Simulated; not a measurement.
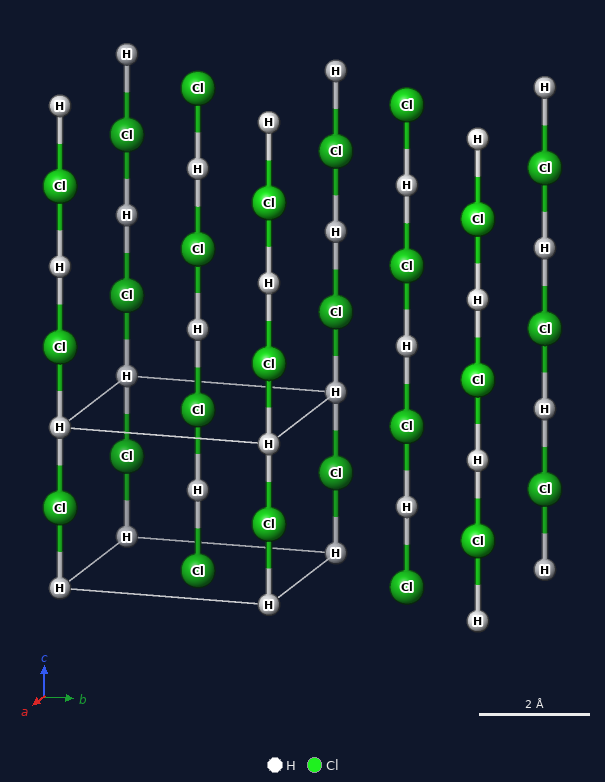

Fig. 1: The structure as given in the input (ball-and-stick view of the cell 2 times as large as that of the calculation, set on its symmetry axes, repeated 1 × 2 × 3, seen slightly off an axis). An atom can appear more than once, as a periodic image.

Elastic-constant calculation of HCl (part 1 of 2)

- system: HCl (2 atoms in the cell)
- method: DFT PBEsol, scalar-relativistic, plane waves, PAW, no spin polarisation

The structure derives from an entry of the Crystallography Open Database. It belongs to a series of runs on one base structure; here: elastic constants, atoms relaxed.

The input:
```yaml
crystal:
  lattice:
    - [0.0, 2.8228392557, 2.8228392557]
    - [1.5094097463, 0.0, 2.8228392557]
    - [1.5094097463, 2.8228392557, 0.0]
  atoms:
    - { symbol: H, position: [0.0, 0.0, 0.0] }
    - { symbol: Cl, position: [0.5, 0.5, 0.5] }
basis:
  ecutwfc: 420
kpoints:
  mp_grid: { grid: [12, 12, 12] }
hamiltonian:
  xc: pbesol
scf:
  occupations: { method: fixed }
output:
  forces: true
  stress: true
  eigenvalues: true
elastic:
  mode: relaxed_ion
  stencil: two_point
```

Machine: 1 thread of Arm Neoverse V2, 24 GiB of memory available, shared host.

Run as:
```bash
dft run input.yaml --threads 1 --pin off --max-ram 3072MiB --backend cpu --events-out ev --progress --plain --runs-dir out
```

Output:
```
Engine: dft, aarch64-unknown-linux-gnu
Pseudopotentials: kind: paw
Pseudopotential: H, paw, valence charge 1, recommended cutoff 420 eV (normal), H.paw
Pseudopotential: Cl, paw, valence charge 7, recommended cutoff 420 eV (normal), Cl.paw
Functional definition: PBEsol
  exchange = pbesol_x
  correlation = pbesol_c
Crystal: 2 atoms, lattice volume = 24.055 Å³
Basis set: ecut = 420 eV, 465 PW (Γ), exchange–correlation on 54×48×48 points (8 copies of the dense FFT grid, shifted against one another)
Bands: 8, of which v1, the nominal top of the filled ones, is band 4 counted from 1 (3 counted from 0)
Symmetry: 16 space group operations
Space group: I4/mmm (ITA 139), of the structure as read, at distance tolerance 2.9e-5 Å
k-points: 163 of 1728
Non-local potential: H, projectors of the file, l = 0: 2, l = 1: 1
Non-local potential: Cl, projectors of the file, l = 0: 2, l = 1: 2, l = 2: 2
PAW form: soft (Blöchl's): semilocal exchange-correlation on the pseudo side does not see the compensation charge
PAW frozen core: Cl, regenerated for the run's functional, and the local potential with it (the file was generated under x = pbe(κ = 0.804, μ = 0.2195149727645171), c = pbe(β = 0.06672455060314922))
PAW one-centre angular grid: H, 110 points (default); XC on 64 Gauss nodes
PAW one-centre angular grid: Cl, 110 points (default); XC on 64 Gauss nodes
Initial density: superposition of atomic densities (neutral atoms: chi_scale 0, normalization atom), corrected by the library's trained network
Initial wavefunctions: pseudopotential atomic-orbital guess
Functional: x = pbesol(κ = 0.804, μ = 0.12345679012345678), c = pbesol(β = 0.046)
SCF iter   1: F=—  HF=-1076.642537 eV  |F-HF|=—  |Δ(HF+E_count)|=         —  Δρ=8.58e-3  dr2=7.86e-3  ethr=1.77e-3  ⟨swp⟩=5.4  Hψ=9458  notcnv=0  defer=311
preconditioner: auto → none  [insulator: Δε(μ)=0.817 eV  Ē_g=16.365 eV  n_scr=4 (ndim 8)  ℏωp=21.4 eV  f_vac=0.000  ε∞_Penn≈2.7]
SCF iter   2: F=—  HF=-1076.641107 eV  |F-HF|=—  |Δ(HF+E_count)|=   1.43e-3  Δρ=3.64e-3  dr2=1.37e-3  ethr=9.83e-5  ⟨swp⟩=1.7  Hψ=2754  notcnv=0  defer=312
SCF iter   3: F=—  HF=-1076.640960 eV  |F-HF|=—  |Δ(HF+E_count)|=   1.47e-4  Δρ=3.16e-4  dr2=1.71e-5  ethr=1.71e-5  ⟨swp⟩=2.2  Hψ=1714  notcnv=0  defer=324
SCF iter   4: F=—  HF=-1076.640957 eV  |F-HF|=—  |Δ(HF+E_count)|=   2.23e-6  Δρ=6.68e-5  dr2=5.58e-7  ethr=2.13e-7  ⟨swp⟩=2.1  Hψ=1823  notcnv=0  defer=29
SCF iter   5: F=—  HF=-1076.640957 eV  |F-HF|=—  |Δ(HF+E_count)|=   8.70e-7  Δρ=1.61e-5  dr2=3.46e-8  ethr=6.97e-9  ⟨swp⟩=2.7  Hψ=1978  notcnv=0
SCF iter   6: F=—  HF=-1076.640957 eV  |F-HF|=—  |Δ(HF+E_count)|=   7.25e-8  Δρ=9.91e-7  dr2=2.73e-10  ethr=4.33e-10  ⟨swp⟩=2.4  Hψ=1935  notcnv=0
SCF iter   7: F=—  HF=-1076.640957 eV  |F-HF|=—  |Δ(HF+E_count)|=  2.52e-10  Δρ=1.20e-7  dr2=2.42e-12  ethr=3.41e-12  ⟨swp⟩=2.0  Hψ=1933  notcnv=0
SCF iter   8: F=-1076.640957 eV  HF=-1076.640957 eV  |F-HF|=0.00e0  |Δ(HF+E_count)|=    0.00e0  Δρ=1.69e-8  dr2=6.19e-14  ethr=1.00e-12  ⟨swp⟩=7.0  Hψ=8047  notcnv=0
SCF 1 converged in 8 iterations: F = -1076.640957 eV  dr2 = 6.19e-14
  greatest PAW one-centre occupation: 0.900 electrons in one spin orbital (limit 2), on the Cl atom at site 1 (counted from 0), in its partial waves of l = 0
Crystal: 2 atoms, lattice volume = 24.007 Å³
Initial density: handed on by an earlier stage of this run
Initial wavefunctions: those handed on with the density
iter 1 solved again at ethr=1.88e-7 eV; its pass at ethr=3.10e-3 eV (dr2=1.50e-5 eV) is discarded
SCF iter   1: F=—  HF=-1076.637825 eV  |F-HF|=—  |Δ(HF+E_count)|=         —  Δρ=3.37e-4  dr2=2.21e-5  ethr=1.88e-7  ⟨swp⟩=2.7  Hψ=10092  notcnv=0  defer=291
preconditioner: auto → none  [insulator: Δε(μ)=0.785 eV  Ē_g=16.393 eV  n_scr=4 (ndim 8)  ℏωp=21.4 eV  f_vac=0.000  ε∞_Penn≈2.7]
SCF iter   2: F=—  HF=-1076.637817 eV  |F-HF|=—  |Δ(HF+E_count)|=   8.75e-6  Δρ=1.27e-4  dr2=2.61e-6  ethr=1.88e-7  ⟨swp⟩=2.4  Hψ=1964  notcnv=0  defer=148
SCF iter   3: F=—  HF=-1076.637814 eV  |F-HF|=—  |Δ(HF+E_count)|=   3.04e-6  Δρ=1.34e-5  dr2=1.76e-8  ethr=3.26e-8  ⟨swp⟩=2.6  Hψ=1977  notcnv=0  defer=6
SCF iter   4: F=—  HF=-1076.637812 eV  |F-HF|=—  |Δ(HF+E_count)|=   1.35e-6  Δρ=2.91e-6  dr2=1.47e-9  ethr=2.21e-10  ⟨swp⟩=2.1  Hψ=1961  notcnv=0  defer=1
SCF iter   5: F=—  HF=-1076.637812 eV  |F-HF|=—  |Δ(HF+E_count)|=  3.71e-10  Δρ=2.19e-7  dr2=5.11e-12  ethr=1.83e-11  ⟨swp⟩=2.3  Hψ=1900  notcnv=0  defer=1
SCF iter   6: F=-1076.637812 eV  HF=-1076.637812 eV  |F-HF|=4.55e-13  |Δ(HF+E_count)|=  2.27e-13  Δρ=3.23e-8  dr2=8.94e-14  ethr=1.00e-12  ⟨swp⟩=3.7  Hψ=5187  notcnv=0
SCF 2 converged in 6 iterations: F = -1076.637812 eV  dr2 = 8.94e-14
Crystal: 2 atoms, lattice volume = 24.103 Å³
iter 1 solved again at ethr=1.63e-11 eV; its pass at ethr=3.10e-3 eV (dr2=1.30e-9 eV) is discarded
SCF iter   1: F=—  HF=-1076.643822 eV  |F-HF|=—  |Δ(HF+E_count)|=         —  Δρ=3.17e-6  dr2=1.47e-9  ethr=1.63e-11  ⟨swp⟩=3.2  Hψ=10118  notcnv=0  defer=165
preconditioner: auto → none  [insulator: Δε(μ)=0.738 eV  Ē_g=16.349 eV  n_scr=4 (ndim 8)  ℏωp=21.4 eV  f_vac=0.000  ε∞_Penn≈2.7]
SCF iter   2: F=—  HF=-1076.643822 eV  |F-HF|=—  |Δ(HF+E_count)|=   4.84e-8  Δρ=1.29e-6  dr2=1.93e-10  ethr=1.63e-11  ⟨swp⟩=1.8  Hψ=1475  notcnv=0  defer=165
SCF iter   3: F=—  HF=-1076.643822 eV  |F-HF|=—  |Δ(HF+E_count)|=  7.28e-12  Δρ=1.52e-7  dr2=1.88e-12  ethr=2.42e-12  ⟨swp⟩=2.7  Hψ=1999  notcnv=0  defer=165
SCF iter   4: F=-1076.643822 eV  HF=-1076.643822 eV  |F-HF|=4.55e-13  |Δ(HF+E_count)|=  1.59e-12  Δρ=2.14e-8  dr2=6.80e-14  ethr=1.00e-12  ⟨swp⟩=5.0  Hψ=4301  notcnv=0
SCF 3 converged in 4 iterations: F = -1076.643822 eV  dr2 = 6.80e-14
Symmetry: 8 space group operations
k-points: 280 of 1728
iter 1 solved again at ethr=1.65e-8 eV; its pass at ethr=3.10e-3 eV (dr2=1.32e-6 eV) is discarded
SCF iter   1: F=—  HF=-1076.637923 eV  |F-HF|=—  |Δ(HF+E_count)|=         —  Δρ=6.15e-5  dr2=5.57e-7  ethr=1.65e-8  ⟨swp⟩=3.0  Hψ=17887  notcnv=0  defer=526
preconditioner: auto → none  [insulator: Δε(μ)=0.741 eV  Ē_g=16.377 eV  n_scr=4 (ndim 8)  ℏωp=21.4 eV  f_vac=0.000  ε∞_Penn≈2.7]
SCF iter   2: F=—  HF=-1076.637923 eV  |F-HF|=—  |Δ(HF+E_count)|=   1.50e-8  Δρ=2.86e-5  dr2=9.42e-8  ethr=6.96e-9  ⟨swp⟩=1.9  Hψ=3038  notcnv=0  defer=522
SCF iter   3: F=—  HF=-1076.637923 eV  |F-HF|=—  |Δ(HF+E_count)|=   4.57e-8  Δρ=4.30e-6  dr2=3.34e-9  ethr=1.18e-9  ⟨swp⟩=2.1  Hψ=3311  notcnv=0  defer=522
SCF iter   4: F=—  HF=-1076.637923 eV  |F-HF|=—  |Δ(HF+E_count)|=   2.02e-9  Δρ=9.28e-7  dr2=9.70e-11  ethr=4.17e-11  ⟨swp⟩=2.8  Hψ=3397  notcnv=0  defer=522
SCF iter   5: F=—  HF=-1076.637923 eV  |F-HF|=—  |Δ(HF+E_count)|=  1.48e-10  Δρ=5.83e-8  dr2=3.10e-13  ethr=1.21e-12  ⟨swp⟩=2.4  Hψ=3440  notcnv=0  defer=522
SCF iter   6: F=-1076.637923 eV  HF=-1076.637923 eV  |F-HF|=2.27e-13  |Δ(HF+E_count)|=  6.82e-13  Δρ=5.59e-9  dr2=2.91e-15  ethr=1.00e-12  ⟨swp⟩=4.3  Hψ=6692  notcnv=0
SCF 4 converged in 6 iterations: F = -1076.637923 eV  dr2 = 2.91e-15
iter 1 solved again at ethr=5.86e-11 eV; its pass at ethr=3.10e-3 eV (dr2=4.69e-9 eV) is discarded
SCF iter   1: F=—  HF=-1076.643928 eV  |F-HF|=—  |Δ(HF+E_count)|=         —  Δρ=3.03e-5  dr2=4.62e-9  ethr=5.86e-11  ⟨swp⟩=2.8  Hψ=17070  notcnv=0  defer=284
preconditioner: auto → none  [insulator: Δε(μ)=0.772 eV  Ē_g=16.365 eV  n_scr=4 (ndim 8)  ℏωp=21.4 eV  f_vac=0.000  ε∞_Penn≈2.7]
SCF iter   2: F=—  HF=-1076.643930 eV  |F-HF|=—  |Δ(HF+E_count)|=   1.61e-6  Δρ=1.52e-5  dr2=1.15e-9  ethr=5.77e-11  ⟨swp⟩=2.1  Hψ=2672  notcnv=0  defer=284
SCF iter   3: F=—  HF=-1076.643930 eV  |F-HF|=—  |Δ(HF+E_count)|=   5.51e-7  Δρ=1.09e-7  dr2=2.83e-12  ethr=1.44e-11  ⟨swp⟩=2.1  Hψ=3149  notcnv=0  defer=284
SCF iter   4: F=—  HF=-1076.643930 eV  |F-HF|=—  |Δ(HF+E_count)|=  8.19e-12  Δρ=3.71e-8  dr2=1.88e-13  ethr=1.00e-12  ⟨swp⟩=5.0  Hψ=7524  notcnv=0
SCF iter   5: F=-1076.643930 eV  HF=-1076.643930 eV  |F-HF|=0.00e0  |Δ(HF+E_count)|=  1.82e-12  Δρ=5.16e-9  dr2=3.54e-15  ethr=1.00e-12  ⟨swp⟩=4.0  Hψ=6442  notcnv=0
SCF 5 converged in 5 iterations: F = -1076.643930 eV  dr2 = 3.54e-15
iter 1 solved again at ethr=1.13e-8 eV; its pass at ethr=3.10e-3 eV (dr2=9.01e-7 eV) is discarded
SCF iter   1: F=—  HF=-1076.640958 eV  |F-HF|=—  |Δ(HF+E_count)|=         —  Δρ=3.26e-5  dr2=1.71e-7  ethr=1.13e-8  ⟨swp⟩=3.1  Hψ=17579  notcnv=0  defer=431
preconditioner: auto → none  [insulator: Δε(μ)=0.763 eV  Ē_g=16.371 eV  n_scr=4 (ndim 8)  ℏωp=21.4 eV  f_vac=0.000  ε∞_Penn≈2.7]
SCF iter   2: F=—  HF=-1076.640958 eV  |F-HF|=—  |Δ(HF+E_count)|=   4.95e-8  Δρ=1.65e-5  dr2=4.33e-8  ethr=2.14e-9  ⟨swp⟩=1.0  Hψ=2240  notcnv=0  defer=429
SCF iter   3: F=—  HF=-1076.640958 eV  |F-HF|=—  |Δ(HF+E_count)|=   4.38e-8  Δρ=1.02e-6  dr2=1.34e-10  ethr=5.41e-10  ⟨swp⟩=2.7  Hψ=3530  notcnv=0  defer=429
SCF iter   4: F=—  HF=-1076.640958 eV  |F-HF|=—  |Δ(HF+E_count)|=  1.02e-10  Δρ=1.37e-7  dr2=2.55e-12  ethr=1.68e-12  ⟨swp⟩=2.2  Hψ=3171  notcnv=0  defer=429
SCF iter   5: F=-1076.640958 eV  HF=-1076.640958 eV  |F-HF|=0.00e0  |Δ(HF+E_count)|=  1.82e-12  Δρ=1.70e-8  dr2=5.80e-14  ethr=1.00e-12  ⟨swp⟩=5.0  Hψ=7501  notcnv=0
SCF 6 converged in 5 iterations: F = -1076.640958 eV  dr2 = 5.80e-14
iter 1 solved again at ethr=2.84e-11 eV; its pass at ethr=3.10e-3 eV (dr2=2.27e-9 eV) is discarded
SCF iter   1: F=—  HF=-1076.640957 eV  |F-HF|=—  |Δ(HF+E_count)|=         —  Δρ=2.14e-5  dr2=2.27e-9  ethr=2.84e-11  ⟨swp⟩=2.2  Hψ=16531  notcnv=0  defer=284
SCF iter   2: F=—  HF=-1076.640957 eV  |F-HF|=—  |Δ(HF+E_count)|=   7.68e-7  Δρ=1.07e-5  dr2=5.67e-10  ethr=2.84e-11  ⟨swp⟩=2.1  Hψ=2691  notcnv=0  defer=284
SCF iter   3: F=—  HF=-1076.640958 eV  |F-HF|=—  |Δ(HF+E_count)|=   2.71e-7  Δρ=6.08e-8  dr2=5.35e-13  ethr=7.09e-12  ⟨swp⟩=2.1  Hψ=3080  notcnv=0  defer=284
SCF iter   4: F=-1076.640958 eV  HF=-1076.640958 eV  |F-HF|=2.27e-13  |Δ(HF+E_count)|=  3.18e-12  Δρ=1.89e-8  dr2=5.94e-14  ethr=1.00e-12  ⟨swp⟩=4.9  Hψ=7151  notcnv=0
SCF 7 converged in 4 iterations: F = -1076.640958 eV  dr2 = 5.94e-14
Symmetry: 4 space group operations
k-points: 476 of 1728
iter 1 solved again at ethr=3.12e-9 eV; its pass at ethr=3.10e-3 eV (dr2=2.50e-7 eV) is discarded
```

The PBEsol elastic-constant run behind this (2 atoms in its input) took 23 s (wall time) on one thread of Arm Neoverse V2. The machine was shared, so the time is rough. The program was a development build.
